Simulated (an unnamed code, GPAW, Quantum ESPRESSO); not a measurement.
# Bands by layer and vacuum level of monolayer VO2, part 4 of 7

How far below the vacuum do the levels of monolayer VO2 lie, and where along the normal do they sit?

unnamed code, Quantum ESPRESSO 7.5 and GPAW 26.7.0; DFT, PBEsol+U, plane-wave PAW, default files, scalar-relativistic (the session's first sound run).

So far, gap on the k-mesh (eV): step 3 (relaxation) 0.990; step 4 (layer-resolved bands, DOS and potential) 0.985.

### Step 5. The same cell in Quantum ESPRESSO

This step: DFT, PBEsol+U, plane waves, ultrasoft GBRV pseudopotentials, scalar-relativistic (Quantum ESPRESSO 7.5).

The main run's cell is run in Quantum ESPRESSO, with other potentials, to see which digits hang on the program.

scf.in

```
&control
  calculation = 'scf'
  prefix = 'pes'
  outdir = './tmp'
  pseudo_dir = './pp'
  tprnfor = .true.
/
&system
  ibrav = 0
  nat = 3
  ntyp = 2
  ecutwfc = 40.0
  ecutrho = 200.0
  occupations = 'smearing'
  nbnd = 21
  smearing = 'fd'
  degauss = 0.00147
  nspin = 2
  starting_magnetization(2) = 0.154
/
&electrons
  conv_thr = 1.8e-08
  mixing_beta = 0.3
  electron_maxstep = 120
  mixing_mode = 'local-TF'
/
ATOMIC_SPECIES
O 15.9990 o_pbesol_v1.2.uspp.F.UPF
V 50.9415 v_pbesol_v1.4.uspp.F.UPF
CELL_PARAMETERS angstrom
 2.943202433 -0.000000000 0.000000000
 1.344997885 2.617903981 0.000000000
 0.000000000 0.000000000 16.931666575
ATOMIC_POSITIONS crystal
O 0.366418986 0.366418986 0.554490087
V 0.690911298 0.690911298 0.500000000
O 0.015403611 0.015403611 0.445509913
K_POINTS automatic
10 10 1 0 0 0
HUBBARD (ortho-atomic)
U V-3d 3.25
```

Run with:

```sh
$ OMP_NUM_THREADS=1 mpirun -n 4 pw.x -nk 4 -in scf.in > scf.out
```

What it wrote:

```text
Program PWSCF v.7.5 starts

     This program is part of the open-source Quantum ESPRESSO suite
     for quantum simulation of materials; please cite
         "P. Giannozzi et al., J. Phys.:Condens. Matter 21 395502 (2009);
         "P. Giannozzi et al., J. Phys.:Condens. Matter 29 465901 (2017);
         "P. Giannozzi et al., J. Chem. Phys. 152 154105 (2020);
          URL
     in publications or presentations arising from this work. More details at

     Parallel version (MPI & OpenMP), running on       4 processor cores
     Number of MPI processes:                 4
     Threads/MPI process:                     1

     MPI processes distributed on     1 nodes
     486207 MiB available memory on the printing compute node when the environment starts

     Current dimensions of program PWSCF are:
     Max number of different atomic species (ntypx) = 10
     Max number of k-points (npk) =  40000
     Max angular momentum in pseudopotentials (lmaxx) =  4

     K-points division:     npool     =       4
     Subspace diagonalization in iterative solution of the eigenvalue problem:
     a serial algorithm will be used

     G-vector sticks info
     --------------------
     sticks:   dense  smooth     PW     G-vecs:    dense   smooth      PW
     Sum         441     349    117                42145    30057    5827

     Using Slab Decomposition

     bravais-lattice index     =            0
     lattice parameter (alat)  =       5.5618  a.u.
     unit-cell volume          =     880.3800 (a.u.)^3
     number of atoms/cell      =            3
     number of atomic types    =            2
     number of electrons       =        25.00
     number of Kohn-Sham states=           21
     kinetic-energy cutoff     =      40.0000  Ry
     charge density cutoff     =     200.0000  Ry
     scf convergence threshold =      1.8E-08
     mixing beta               =       0.3000
     number of iterations used =            8  local-TF  mixing
     Exchange-correlation= SLA  PW   PSX  PSC
                           (   1   4  10   8   0   0   0)
     Hubbard projectors: ortho-atomic
     Hubbard parameters of DFT+U (Dudarev formulation) in eV:
     U(V-3d) =  3.2500

     Internal variables: lda_plus_u =T, lda_plus_u_kind = 0

     Internal variables: orbital_resolved =F, hub_pot_fix =F, apply_U = F

     celldm(1)=   5.561847  celldm(2)=   0.000000  celldm(3)=   0.000000
     celldm(4)=   0.000000  celldm(5)=   0.000000  celldm(6)=   0.000000

     crystal axes: (cart. coord. in units of alat)
               a(1) = (   1.000000  -0.000000   0.000000 )
               a(2) = (   0.456984   0.889475   0.000000 )
               a(3) = (   0.000000   0.000000   5.752804 )

     reciprocal axes: (cart. coord. in units 2 pi/alat)
               b(1) = (  1.000000 -0.513769  0.000000 )
               b(2) = (  0.000000  1.124259 -0.000000 )
               b(3) = ( -0.000000  0.000000  0.173828 )

     PseudoPot. # 1 for O  read from file:
     ./pp/o_pbesol_v1.2.uspp.F.UPF
     Pseudo is Ultrasoft + core correction, Zval =  6.0
     Generated by new atomic code, or converted to UPF format
     Using radial grid of  737 points,  5 beta functions with:
                l(1) =   0
                l(2) =   0
                l(3) =   1
                l(4) =   1
                l(5) =   2
     Q(r) pseudized with  8 coefficients,  rinner =    0.900   0.900   0.900
                                                       0.900   0.900

     PseudoPot. # 2 for V  read from file:
     ./pp/v_pbesol_v1.4.uspp.F.UPF
     Pseudo is Ultrasoft + core correction, Zval = 13.0
     Generated by new atomic code, or converted to UPF format
     Using radial grid of  853 points,  6 beta functions with:
                l(1) =   0
                l(2) =   0
                l(3) =   1
                l(4) =   1
                l(5) =   2
                l(6) =   2
     Q(r) pseudized with  8 coefficients,  rinner =    1.100   1.100   1.100
                                                       1.100   1.100

     atomic species   valence    mass     pseudopotential
     O                 6.00    15.99900     O ( 1.00)
     V                13.00    50.94150     V ( 1.00)

     Starting magnetic structure
     atomic species   magnetization
     O               0.000
     V               0.154

     No symmetry found

   Cartesian axes

     site n.     atom                  positions (alat units)
         1        O      tau(   1) = (   0.5338668   0.3259204   3.1898728  )
         2        V      tau(   2) = (   1.0066471   0.6145481   2.8764020  )
         3        O      tau(   3) = (   0.0224428   0.0137011   2.5629312  )

     number of k points=    52  Fermi-Dirac smearing, width (Ry)=  0.0015
                       cart. coord. in units 2pi/alat
        k(    1) = (   0.0000000   0.0000000   0.0000000), wk =   0.0100000
        k(    2) = (   0.0000000   0.1124259   0.0000000), wk =   0.0200000
        k(    3) = (   0.0000000   0.2248518   0.0000000), wk =   0.0200000
        k(    4) = (   0.0000000   0.3372777   0.0000000), wk =   0.0200000
        k(    5) = (   0.0000000   0.4497036   0.0000000), wk =   0.0200000
        k(    6) = (   0.0000000  -0.5621296   0.0000000), wk =   0.0100000
        k(    7) = (   0.1000000  -0.0513769   0.0000000), wk =   0.0200000
        k(    8) = (   0.1000000   0.0610490   0.0000000), wk =   0.0200000
        k(    9) = (   0.1000000   0.1734749   0.0000000), wk =   0.0200000
        k(   10) = (   0.1000000   0.2859008   0.0000000), wk =   0.0200000
        k(   11) = (   0.1000000   0.3983268   0.0000000), wk =   0.0200000
        k(   12) = (   0.1000000  -0.6135065   0.0000000), wk =   0.0200000
        k(   13) = (   0.1000000  -0.5010805   0.0000000), wk =   0.0200000
        k(   14) = (   0.1000000  -0.3886546   0.0000000), wk =   0.0200000
        k(   15) = (   0.1000000  -0.2762287   0.0000000), wk =   0.0200000
        k(   16) = (   0.1000000  -0.1638028   0.0000000), wk =   0.0200000
[...]
k(   45) = (   0.4000000  -0.4303594   0.0000000), wk =   0.0200000
        k(   46) = (   0.4000000  -0.3179335   0.0000000), wk =   0.0200000
        k(   47) = (  -0.5000000   0.2568845   0.0000000), wk =   0.0100000
        k(   48) = (  -0.5000000   0.3693104   0.0000000), wk =   0.0200000
        k(   49) = (  -0.5000000   0.4817363   0.0000000), wk =   0.0200000
        k(   50) = (  -0.5000000   0.5941622   0.0000000), wk =   0.0200000
        k(   51) = (  -0.5000000   0.7065881   0.0000000), wk =   0.0200000
[...]
Davidson diagonalization with overlap
     ethr =  1.88E-06,  avg # of iterations =  5.3

     negative rho (up, down):  1.152E-03 2.970E-03

     total energy              =    -209.42326616 Ry
     estimated scf accuracy    <       0.00096949 Ry

     total magnetization       =     1.00 Bohr mag/cell
     absolute magnetization    =     1.23 Bohr mag/cell

     iteration # 11     ecut=    40.00 Ry     beta= 0.30
     Davidson diagonalization with overlap
     ethr =  1.88E-06,  avg # of iterations =  5.4

     negative rho (up, down):  1.157E-03 2.991E-03

     total energy              =    -209.42339302 Ry
     estimated scf accuracy    <       0.00010160 Ry

     total magnetization       =     1.00 Bohr mag/cell
     absolute magnetization    =     1.24 Bohr mag/cell

     iteration # 12     ecut=    40.00 Ry     beta= 0.30
     Davidson diagonalization with overlap
     ethr =  4.06E-07,  avg # of iterations =  1.5

     negative rho (up, down):  5.880E-04 2.244E-03

     total energy              =    -209.42342870 Ry
     estimated scf accuracy    <       0.00005310 Ry

     total magnetization       =     1.00 Bohr mag/cell
     absolute magnetization    =     1.25 Bohr mag/cell

     iteration # 13     ecut=    40.00 Ry     beta= 0.30
     Davidson diagonalization with overlap
     ethr =  2.12E-07,  avg # of iterations =  6.0

     negative rho (up, down):  5.627E-04 2.173E-03

     total energy              =    -209.42344154 Ry
     estimated scf accuracy    <       0.00000545 Ry

     total magnetization       =     1.00 Bohr mag/cell
     absolute magnetization    =     1.26 Bohr mag/cell

     iteration # 14     ecut=    40.00 Ry     beta= 0.30
     Davidson diagonalization with overlap
     ethr =  2.18E-08,  avg # of iterations =  1.7

     negative rho (up, down):  5.289E-04 2.095E-03

     total energy              =    -209.42344610 Ry
     estimated scf accuracy    <       0.00000294 Ry

     total magnetization       =     1.00 Bohr mag/cell
     absolute magnetization    =     1.26 Bohr mag/cell

     iteration # 15     ecut=    40.00 Ry     beta= 0.30
     Davidson diagonalization with overlap
     ethr =  1.18E-08,  avg # of iterations =  4.2

     negative rho (up, down):  5.329E-04 2.097E-03

     total energy              =    -209.42344819 Ry
     estimated scf accuracy    <       0.00000092 Ry

     total magnetization       =     1.00 Bohr mag/cell
     absolute magnetization    =     1.26 Bohr mag/cell

     iteration # 16     ecut=    40.00 Ry     beta= 0.30
     Davidson diagonalization with overlap
     ethr =  3.67E-09,  avg # of iterations =  1.0

     negative rho (up, down):  5.595E-04 2.116E-03

     total energy              =    -209.42344657 Ry
     estimated scf accuracy    <       0.00000072 Ry

     total magnetization       =     1.00 Bohr mag/cell
     absolute magnetization    =     1.26 Bohr mag/cell

     iteration # 17     ecut=    40.00 Ry     beta= 0.30
     Davidson diagonalization with overlap
     ethr =  2.90E-09,  avg # of iterations =  2.0

     negative rho (up, down):  5.627E-04 2.116E-03

     total energy              =    -209.42344985 Ry
     estimated scf accuracy    <       0.00000014 Ry

     total magnetization       =     1.00 Bohr mag/cell
     absolute magnetization    =     1.26 Bohr mag/cell

     iteration # 18     ecut=    40.00 Ry     beta= 0.30
     Davidson diagonalization with overlap
     ethr =  5.45E-10,  avg # of iterations =  1.6

     negative rho (up, down):  5.516E-04 2.101E-03

     total energy              =    -209.42345003 Ry
     estimated scf accuracy    <       0.00000007 Ry

     total magnetization       =     1.00 Bohr mag/cell
     absolute magnetization    =     1.26 Bohr mag/cell

     iteration # 19     ecut=    40.00 Ry     beta= 0.30
     Davidson diagonalization with overlap
     ethr =  2.90E-10,  avg # of iterations =  1.8

     negative rho (up, down):  5.532E-04 2.101E-03

     total energy              =    -209.42345014 Ry
     estimated scf accuracy    <       0.00000002 Ry

     total magnetization       =     1.00 Bohr mag/cell
     absolute magnetization    =     1.26 Bohr mag/cell

     iteration # 20     ecut=    40.00 Ry     beta= 0.30
     Davidson diagonalization with overlap
     ethr =  9.00E-11,  avg # of iterations =  1.1

     negative rho (up, down):  5.619E-04 2.108E-03

     Magnetic moment per site  (integrated on atomic sphere of radius R)
     atom   1 (R=0.263)  charge=  5.1840  magn= -0.0572
     atom   2 (R=0.263)  charge=  9.3489  magn=  0.8442
     atom   3 (R=0.263)  charge=  5.1818  magn= -0.0573

     End of self-consistent calculation

     =================== HUBBARD OCCUPATIONS ===================
     ------------------------ ATOM    2 ------------------------
     Tr[ns(  2)] (up, down, total) =   2.14850  1.03040  3.17890
     Atomic magnetic moment for atom   2 =   1.11810
     SPIN  1
     eigenvalues:
[...]
eigenvectors (columns):
[...]
occupation matrix ns (before diag.):
[...]
SPIN  2
     eigenvalues:
[...]
eigenvectors (columns):
[...]
-0.251 -0.612 -0.260 -0.595  0.376
       0.232  0.620  0.233 -0.637  0.317
       0.452 -0.319  0.454  0.327  0.617
     occupation matrix ns (before diag.):
       0.127  0.018  0.011 -0.011 -0.022
       0.018  0.232  0.009  0.012  0.095
       0.011  0.009  0.222  0.072  0.024
      -0.011  0.012  0.072  0.222  0.004
      -0.022  0.095  0.024  0.004  0.227

     Number of occupied Hubbard levels =    3.1789

     Number of k-points >= 100: set verbosity='high' to print the bands.

     the Fermi energy is    -2.9734 ev

!    total energy              =    -209.42345014 Ry
     estimated scf accuracy    <       0.00000001 Ry
     smearing contrib. (-TS)   =      -0.00000000 Ry
     internal energy E=F+TS    =    -209.42345014 Ry

     The total energy is F=E-TS. E is the sum of the following terms:
     one-electron contribution =   -1146.38661759 Ry
     hartree contribution      =     573.07701483 Ry
     xc contribution           =     -33.68873811 Ry
     ewald contribution        =     397.38299007 Ry
     Hubbard energy            =       0.19190067 Ry

     total magnetization       =     1.00 Bohr mag/cell
     absolute magnetization    =     1.26 Bohr mag/cell

     convergence has been achieved in  20 iterations

     negative rho (up, down):  5.619E-04 2.108E-03

     Forces acting on atoms (cartesian axes, Ry/au):

     atom    1 type  1   force =    -0.00044976   -0.00027457    0.00149928
     atom    2 type  2   force =    -0.00000108   -0.00000066   -0.00000649
     atom    3 type  1   force =     0.00045085    0.00027524   -0.00149279

     Total force =     0.002243     Total SCF correction =     0.000148

     XML data file, charge density, pseudopotentials, collected wavefunctions

     Called by init_run:

     Called by electrons:

     Called by c_bands:

     Called by *egterg:

     Called by h_psi:

     General routines

     Parallel routines

     Hubbard U routines

=------------------------------------------------------------------------------=
   JOB DONE.
=------------------------------------------------------------------------------=
```

Numbers from this step:

```yaml
free_energy: -2849.3512 eV
fermi_energy: -2.973 eV
absolute_magnetization: 1.26 μB
magnetization: 1 μB
site_moments: -0.0572, 0.8442, -0.0573 μB
gap_on_the_k_mesh: 0.9351 eV
```

The cell carries a net spin moment of 1.00 μB and an absolute one of 1.26 μB.

### Step 6. Quantum ESPRESSO: planar potential

pp.x writes the bare plus Hartree potential and average.x takes its planar mean, whose flat part in the vacuum is the vacuum level.

pp.in

```
&inputpp
  prefix = 'pes'
  outdir = './tmp'
  filplot = 'v.dat'
  plot_num = 11
/
```

average.in

```
1
v.dat
1.0
400
3
3.779
```

Run with:

```sh
$ OMP_NUM_THREADS=1 pp.x -in pp.in > pp.out
$ OMP_NUM_THREADS=1 average.x < average.in > average.out
```

What it wrote:

```text
[banner, memory and clock lines left out]
Program POST-PROC v.7.5 starts

          URL

     ./tmp/pes.save/

     IMPORTANT: XC functional enforced from input :
     Exchange-correlation= PBESOL
                           (   1   4  10   8   0   0   0)
     Any further DFT definition will be discarded
     Please, verify this is what you really want

     G-vector sticks info

     Check: negative core charge=   -0.000002

     negative rho (up, down):  5.619E-04 2.108E-03

     Calling punch_plot, plot_num =  11
     Writing data to file  v.dat
     Message from routine chdens:
     namelist plot not found or invalid, exiting

Note: The following floating-point exceptions are signalling: IEEE_DENORMAL
```

This step gave:

```yaml
ionisation_potential_upper_face: 7.440 eV
upper_vacuum_level_less_the_lowest_empty_level_kohn_sham_affinity: 6.505 eV
ionisation_potential_lower_face: 7.440 eV
```

From the valence-band maximum. The planar mean, electrostatic potential by z:

| z (Å) | planar mean, electrostatic potential (eV) |
| --- | --- |
| 0 | 7.44 |
| 2 | 7.44 |
| 4 | 7.44 |
| 6 | 7.35 |
| 8 | -12.2 |
| 10 | 4.39 |
| 12 | 7.44 |
| 14 | 7.44 |
| 16 | 7.44 |

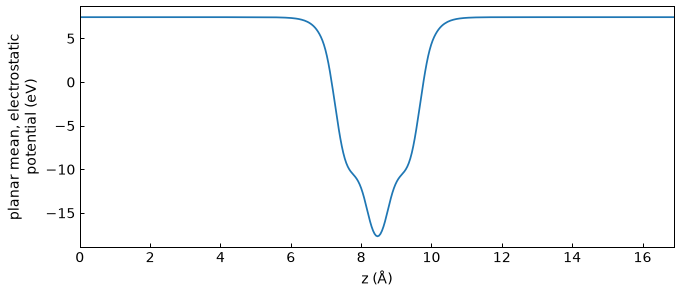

Planar mean, electrostatic potential, plotted against z.

[end of part 4 of 7]

[Logs are printed without paths, hosts, clocks, repeated set-up lines and the standing remarks that a program may print on its own settings, such as how far it seeks lower states.]

[Hosts, paths, dates, database ids (printed as entryN), source tags and the programs' standing remarks are cut or masked in the printed files.]

[Maps of the electrostatic potential energy from the unnamed code leave out the sawtooth potential of an applied field or a dipole correction, so their vacuum need not be flat; work functions include it.]
